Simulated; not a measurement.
# Band structure of WTeS

A single layer of WTeS with a hexagonal cell, 3.4 Å from its lowest to its highest nuclei; a = 3.366 Å in the plane. The bands below were calculated with the PBE functional (a plane-wave cutoff of 420 eV and 9 × 9 × 1 k-points). Zero is the top of the valence band.

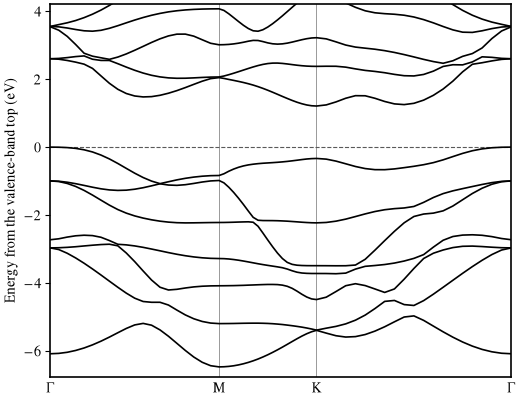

Along this path the valence-band top lies at Γ and the conduction-band bottom at K. That makes an indirect gap of 1.21 eV. Vertical transitions start at 1.54 eV, at K. The top valence bands (7 of them) reach down to −6.5 eV. Gaps from PBE tend to fall short of measured ones, often by a third or more. Spin–orbit coupling is left out.

The run (SCF and bands, PBE, TeWS, 3 atoms, k-mesh 9×9×1, cutoff 420 eV) took 11 s on 4 threads of AMD EPYC 7R43 (Zen 3), shared host.
